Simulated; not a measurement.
# V_C-H in SiC (F-43m), charge +2, part 2 of 2

Aim: the structure, spin and electronic states of V_C-H in SiC (F-43m) with charge +2. The model is a cell of 54 host atoms with 1 C taken out and 1 H put in.

Plane-wave PAW DFT, r2SCAN; relaxation and single points of a defect supercell at fixed charge in a uniform background.

So far: The starting structure; Geometry, r2SCAN.

## (2) Geometry, r2SCAN (continued)

Level of this step: plane-wave PAW DFT, r2SCAN; relaxation of all atoms of a defect supercell at fixed charge in a uniform background; PAW set soft_1.

Relaxation path:

```csv
step,energy less that of the first step (eV),largest force component (eV/Å)
1,0.0000,2.6066
2,-2.5108,1.4710
3,-3.1320,0.2838
4,-3.1691,0.2708
5,-3.1921,0.3289
6,-3.2149,0.1019
7,-3.2182,0.0523
8,-3.2187,0.0323
9,-3.2193,0.0168
```

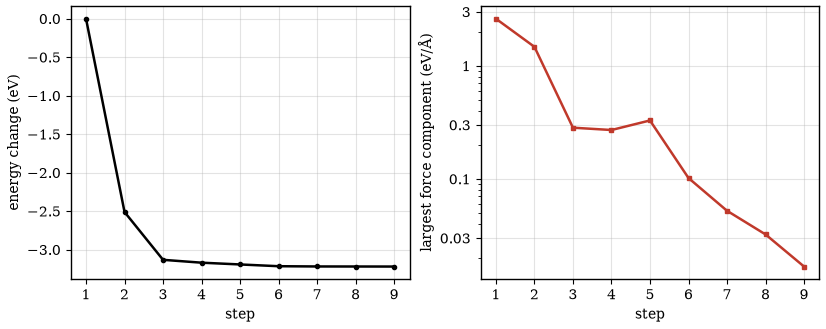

Energy and largest force along the relaxation.

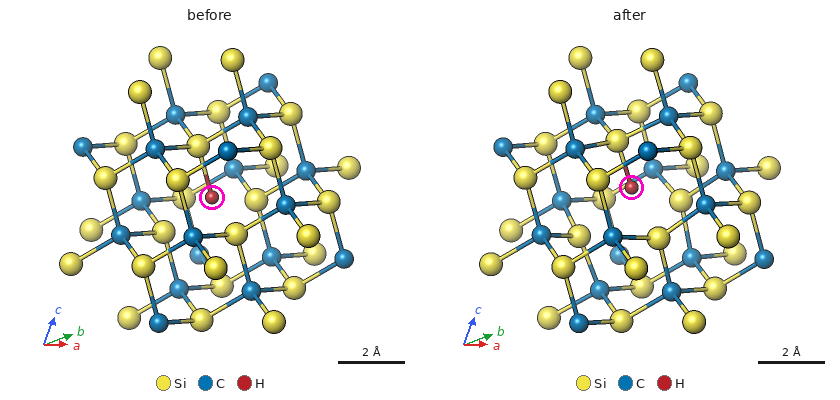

Before and after: the atoms that start within 5 Å of the centre. H54, which moves most, is ringed if it is among them.

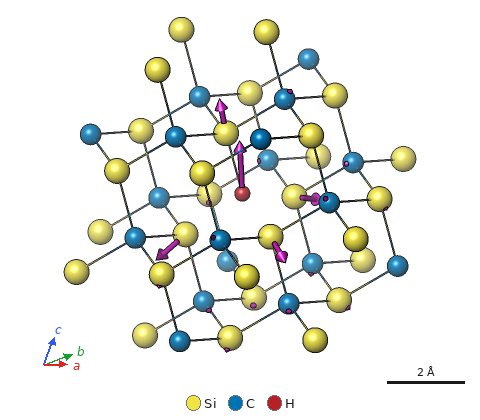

Displacements in the relaxation from the typed sites near the centre, exaggerated, the mean shift taken out; the longest in the cell stands for 0.32 Å.

The atoms that moved most (Å, from the sites as typed, ahead of the random displacement, the mean shift of all atoms taken out):

```
atom      dx      dy      dz  length
 H54   0.209   0.203  -0.127   0.318
Si27  -0.134  -0.133  -0.087   0.208
Si44  -0.135   0.094   0.125   0.206
Si32   0.095  -0.134   0.125   0.206
Si28   0.104   0.103  -0.089   0.171
 C26  -0.015  -0.015   0.027   0.034
Si42  -0.030  -0.008   0.005   0.032
Si30  -0.008  -0.030   0.005   0.031
```

The largest force component ends at 0.0168 eV/Å, within the tolerance of 0.02 eV/Å. The energy fell by 3.22 eV, counted from the randomly displaced start.

The atoms nearest to the centre after the run:

```
atom  distance (Å)
 H54         0.501
Si28         2.055
Si32         2.091
Si27         2.092
Si44         2.093
 C33         3.062
 C45         3.062
 C10         3.067
 C16         3.068
 C22         3.069
 C39         3.072
 C24         3.093
 C12         3.094
 C31         3.095
 C43         3.097
 C26         3.104
```

Neighbours of the added atoms: H54: Si28 1.56, Si32 2.28, Si44 2.29 Å.

## (3) Single point

This run also reports how far each state near the gap is spread, and the spin density at the nuclei.

Contents of qp2_M1.point/input.yaml:

```yaml
crystal:
  checkpoint: "../qp2_M1.relax.run"
  host: checkpoint
total_charge: 2
basis:
  ecutwfc: 500
  xc_grid: 2
hamiltonian:
  xc: r2scan
  pseudopotentials: { kind: paw, paw: { folder: soft_1 } }
kpoints:
  mp_grid: { grid: [2, 2, 2], shift: [0.5, 0.5, 0.5] }
magnetization:
  spin_polarized: true
  initial_magnetization: 1
  spin_locking: { lock_magnetization: hard }
scf:
  occupations: { method: fixed }
  max_iter: 100
output:
  forces: true
  eigenvalues: true
  charged_corrections:
    epsilon: 7.06
    static_epsilon: 10.43
    defect_position: [0.416667, 0.416667, 0.416667]
  eigenstates: { localisation: true }
  populations: true
  efg: {}
checkpoint:
  read: "../qp2_M1.relax.run"
  write: "../qp2_M1.point.run"
  compress: false
  write_wavefunctions: false
  write_every: 100000
```

Run with:

```
dft run input.yaml --threads 4 --pin off --max-ram 7536MiB --backend cpu --events-out ev --progress --plain --runs-dir out
```

Numbers of over 12 decimals in the logs are rounded to 6 here.

Output:

```text
[...]
crystal.checkpoint: the structure is that of <dir>, a `relax` run, at its step 9: its result, under r2scan at a charge of 2 e; 54 atoms read, 0 with a starting moment; crystal.structure_sha256 for this input is
[...]
Crystal: 54 atoms, lattice volume = 558.142 Å³
Basis set: ecut = 500 eV, 14163 PW (Γ), exchange–correlation on 144×144×144 points (8 copies of the dense FFT grid, shifted against one another)
Bands: 160, of which v1, the nominal top of the filled ones, is band 106 counted from 1 (105 counted from 0)
Symmetry: 1 space group operations
[...]
k-points: 4 of 8 (time reversal used)
[...]
Stability of the state it starts from, as read at its close in the collinear treatment: not read, because the mixer in use, unlike msr1, does not test its closes by its own steps (another_mixer); its run was given moments
Starting moments: Σ|m| = 1 μB on 54 of 54 sites; this step starts from the density that it was given
[...]
SCF iter   1: F=—  HF=-23846.554434 eV  |F-HF|=—  |Δ(HF+E_count)|=         —  Δρ=2.64e-7 (↑2.64e-7 ↓2.59e-7)  dr2=1.16e-9  dr2_τ=5.56e-12  dr2_m=3.22e-12  M=1.000 μB ∫|m|=1.125 μB  β_m=1.20  ethr=1.75e-12  ⟨swp⟩=3.5  Hψ=2990  notcnv=0
[...]
SCF iter   2: F=-23846.554434 eV  HF=-23846.554434 eV  |F-HF|=4.04e-10  |Δ(HF+E_count)|=  3.17e-10  Δρ=1.98e-7 (↑1.98e-7 ↓1.98e-7)  dr2=6.72e-10  dr2_τ=3.12e-12  dr2_m=3.22e-13  M=1.000 μB ∫|m|=1.125 μB  ethr=1.00e-12  ⟨swp⟩=2.0  Hψ=1740  notcnv=0
SCF 1 converged in 2 iterations: F = -23846.554434 eV  dr2 = 6.72e-10
[...]
this state was not tested for a lower state beside it, because the mixer in use, unlike msr1, does not test its closes by its own steps (another_mixer; see scf.mixing.algorithm and scf.lower_state_search)
SCF converged after 2 iterations
Magnetization: 1.0000 μB (106.0000 up, 105.0000 down)
Absolute magnetization: 1.1283 μB (∫|ρ↑−ρ↓|, with the PAW one-centre terms)
[...]
Per-site moments (μB) at R_I (Å): [(0.000167072, 0.776505), (0.000234795, 0.773672), (0.00391688, 0.773672), [... 51 left out ...]
Free energy (F): -23846.554434 eV
[...]
Internal energy: -23846.554434 eV  (E = F + TS)
E sigma→0 (E₀):  -23846.554434 eV
Fermi energy:    10.508857 (↑ 10.508857, ↓ 9.023899) eV
[...]
--- Forces (eV/Å), atoms counted from 1 ---
  atom   1  Si     0.00271291     0.00281495     0.00535420
  atom   2  C     -0.00016879     0.00047036    -0.00086767
  [... 7 atoms left out ...]
  atom  10  C     -0.00826233    -0.00978663     0.00007317
  [... 5 atoms left out ...]
  atom  16  C      0.00773503    -0.01128662     0.00851745
  [... 5 atoms left out ...]
  atom  22  C     -0.00220095    -0.00121273     0.00424600
  [... 4 atoms left out ...]
  atom  27  Si     0.00157543     0.00113755     0.00672674
  atom  28  Si    -0.00573644     0.00448614     0.01678949
  [... 3 atoms left out ...]
  atom  32  Si     0.00073452    -0.00956301    -0.01523354
  atom  33  C     -0.00284046     0.00935865     0.00017258
  [... 10 atoms left out ...]
  atom  44  Si    -0.00757644     0.00276144    -0.01378787
  atom  45  C      0.00306455     0.00314206     0.00058126
  [... 8 atoms left out ...]
  atom  54  H      0.00835052     0.00917591     0.00276182
  max |Σ_I F_I| component: 2.17e-3 eV/Å
--- PAW observables at the nuclei: V_zz in 10²¹ V/m², potentials from the cell's mean, atoms counted from 1 ---
  [... 18 lines on atoms farther from the defect left out ...]
  atom  10  C  V_zz =    +0.952560   η = 0.7222   by run symmetry: allowed
            electrostatic potential = -418.057385 V   contact ρ = 865.674036 e/Å³   contact ρ_s (e/Å³): all electrons +0.039656, valence +0.034356
  [... 10 lines on atoms farther from the defect left out ...]
  atom  16  C  V_zz =    +0.859281   η = 0.7603   by run symmetry: allowed
[...]
atom  22  C  V_zz =    +0.948140   η = 0.7235   by run symmetry: allowed
[...]
atom  27  Si V_zz =    +9.185737   η = 0.1012   by run symmetry: allowed
[...]
atom  28  Si V_zz =    +3.291787   η = 0.0604   by run symmetry: allowed
[...]
atom  32  Si V_zz =   +10.076948   η = 0.0679   by run symmetry: allowed
[...]
atom  33  C  V_zz =    +0.947379   η = 0.7422   by run symmetry: allowed
[...]
atom  44  Si V_zz =   +10.033656   η = 0.0700   by run symmetry: allowed
[...]
atom  45  C  V_zz =    +0.951871   η = 0.7410   by run symmetry: allowed
[...]
atom  54  H  V_zz =    +0.902601   η = 0.0300   by run symmetry: allowed
[...]
--- Charged-cell corrections in eV (Makov–Payne, q = +2.000 e, ε = 7.060 of the electrons, 10.430 with the ions) ---
[...]
E_corr1          = +1.430985  (monopole, q²α_M/2εL)
  F Makov-Payne    = n/a  (the rows are of the electrons' constant alone; dft place-levels tells what screens the charge)
[...]
--- Band table (eV; the first three rows and the last of 8) ---
[...]
[... further k-points left out ...]
--- Löwdin populations: 54 sites ---
  site symbol       q [e]    m [muB]
     0     Si      2.9202    -0.0001
     1      C      4.9565     0.0007
  [... 7 atoms left out ...]
     9      C      4.9280    -0.0058
  [... 5 atoms left out ...]
    15      C      4.9308    -0.0016
  [... 5 atoms left out ...]
    21      C      4.9282    -0.0057
  [... 4 atoms left out ...]
    26     Si      3.0265     0.2436
    27     Si      3.0547     0.1382
  [... 3 atoms left out ...]
    31     Si      2.9966     0.1861
    32      C      4.9299    -0.0050
  [... 10 atoms left out ...]
    43     Si      2.9983     0.1896
    44      C      4.9296    -0.0050
  [... 8 atoms left out ...]
    53      H      1.1249     0.0071
  spilling = 0.010105 (of n_electrons = 211.000000)
```

Run time: 47 s. Hardware: 4 threads of Arm Neoverse V1, shared host; peak memory 2.7 GiB.

States next to the filling edge at the first k-point, on the run's own zero (eigenstates.tsv). The participation number counts the atoms that a state is spread over, of 54; bands count from 0.

```csv
spin,band,energy (eV),occupation,participation,largest share on,share
down,99,8.363,1.00,37.9,C24,0.04
down,100,8.443,1.00,31.9,C53,0.06
down,101,8.503,1.00,38.1,C49,0.05
down,102,8.521,1.00,37.5,C18,0.04
down,103,9.013,1.00,31.9,C51,0.05
down,104,9.024,1.00,31.7,C6,0.05
down,105,11.225,0.00,14.8,Si27,0.15
down,106,11.863,0.00,19.2,Si27,0.14
down,107,11.964,0.00,30.1,Si44,0.09
down,108,12.209,0.00,44.9,Si27,0.05
down,109,12.358,0.00,47.6,H54,0.05
up,100,8.434,1.00,31.2,C53,0.06
up,101,8.486,1.00,37.3,C49,0.06
up,102,8.511,1.00,37.3,C18,0.05
up,103,8.994,1.00,31.1,C51,0.05
up,104,9.012,1.00,31.3,C6,0.05
up,105,10.509,1.00,12.5,H54,0.17
up,106,11.421,0.00,13.7,Si27,0.17
up,107,11.691,0.00,15.9,Si32,0.15
up,108,12.118,0.00,47.3,Si27,0.04
up,109,12.230,0.00,49.8,Si7,0.03
up,110,12.339,0.00,41.7,H54,0.06
```

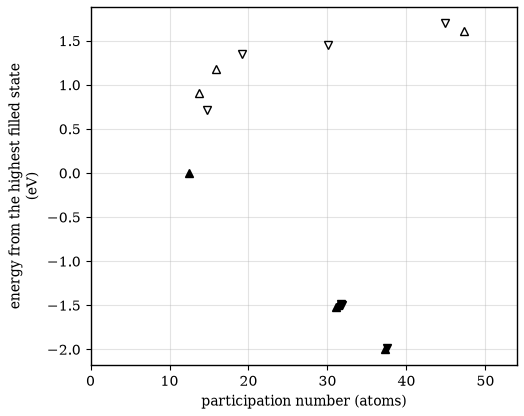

States next to the filling edge at the first k-point: energy against spread. Filled marks are occupied, open marks empty; triangles up and down are the spins.

Under r2SCAN at the first k-point of a 2×2×2 shifted mesh, the highest filled state is spin up, spread over 12 of 54 atoms, and the lowest empty one, 0.72 eV above it, is spin down, spread over 15 of 54 atoms.

Löwdin populations of the atoms near the centre, and their excess over far atoms of the same element, which can also hold differences between inequivalent host sites (the log counts sites from 0):

| atom | distance from the centre (Å) | electrons | excess |
| --- | --- | --- | --- |
| H54 | 0.50 | 1.125 | - |
| Si28 | 2.05 | 3.055 | 0.135 |
| Si32 | 2.09 | 2.997 | 0.077 |
| Si27 | 2.09 | 3.027 | 0.107 |
| Si44 | 2.09 | 2.998 | 0.079 |
| C33 | 3.06 | 4.930 | -0.026 |
| C45 | 3.06 | 4.930 | -0.026 |
| C10 | 3.07 | 4.928 | -0.028 |

The largest moments in the atoms' spheres: H54 0.05, Si27 0.04, Si44 0.03, Si32 0.03, C29 0.02, Si28 0.02 μB.

Isotropic hyperfine couplings from the contact spin densities (Fermi contact term with core polarisation, no dipolar part), the largest:

| atom | isotope | distance from the centre (Å) | contact spin density (e/Å³) | A (MHz) |
| --- | --- | --- | --- | --- |
| Si28 | 29Si | 2.05 | 1.22 | -160.6 |
| Si27 | 29Si | 2.09 | 1.04 | -137.1 |
| Si44 | 29Si | 2.09 | 0.838 | -110.4 |
| Si32 | 29Si | 2.09 | 0.827 | -108.9 |
| H54 | 1H | 0.50 | 0.133 | 88.1 |
| Si9 | 29Si | 4.75 | 0.275 | -36.2 |
| Si21 | 29Si | 4.75 | 0.274 | -36.0 |
| Si25 | 29Si | 4.75 | 0.266 | -35.0 |
| Si3 | 29Si | 4.75 | 0.261 | -34.3 |
| Si7 | 29Si | 4.74 | 0.250 | -32.9 |

From the caveats of place-levels on the r2SCAN run of this state at a 2×2×2 shifted mesh, each cut to its opening words:

- charge +2 (1 μB): it parts from the run at its places by a charge that spreads by about 1.7 Å along one vector (1.3 Å or more is wide), by its potential at epsilon 7.06, taken [...]
- charge +2 (1 μB): its alignment with the host at atomic sites is doubtful: the mean over the far sites moves by -0.2424 eV from their farther parts to their nearer, more than [...]
- charge +2 (1 μB): flagged: stability check not made

## (4) Results

- charge: +2
- total moment: 1.00 μB, locked in the input
- energy gained in the first finished relaxation of this state as set up: 3.22 eV, from the start as set up
- largest displacement from the places given at the start: 0.32 Å
- atoms nearest to the centre: H 0.50, Si 2.05, Si 2.09, Si 2.09, Si 2.09, C 3.06, C 3.06, C 3.07, C 3.07, C 3.07, C 3.07, C 3.09, C 3.09, C 3.10 Å
- correction by place-levels, image charge and alignment (r2SCAN): 0.49 eV
- highest filled state at the first k-point: spin up, spread over 12 of 54 atoms
- lowest empty state at the first k-point: 0.72 eV above it, spin down, spread over 15 of 54 atoms
- largest contact hyperfine coupling: -161 MHz (29Si, Si28)

What this shows: At charge +2 the cell relaxes by 3.22 eV from its start (a figure that depends in part on that start) in its first finished relaxation; after the last one (r2SCAN) atoms stand up to 0.32 Å from the places given at the start; at the first k-point the highest filled state is spread over 12 of 54 atoms and the lowest empty one lies 0.72 eV above it. place-levels (r2SCAN) holds charge +2 at 1 μB, and puts (+3/+2) at 0.39 eV and (+2/+1) at 0.47 eV above the valence top, with a gap of 1.71 eV. The energy fell by 3.219 eV from the randomly displaced start; against the sites as typed, H54 ends farthest off, by 0.32 Å, once the mean shift is taken out. Against a neutral run at the same places, place-levels reads the difference in charge as wide (1.72 Å where it is widest against the cell, wide from 1.31 Å); the carrier so read can be that of either run. What this leaves open: r2SCAN makes the gap too small and tends to spread out bound carriers.

[Logs are printed without paths, hosts, clocks, repeated set-up lines and the standing remarks that a program may print on its own settings, such as how far it seeks lower states.]

[Hosts, paths, dates, database ids (printed as entryN), source tags and the programs' standing remarks are cut or masked in the printed files.]

[A defect's name tells the site on which it was built; relaxed atoms can leave that site.]

[For some hosts the program warned that the k-mesh of the response run may be too coarse for force constants and the static dielectric constant; such warnings are not shown here.]
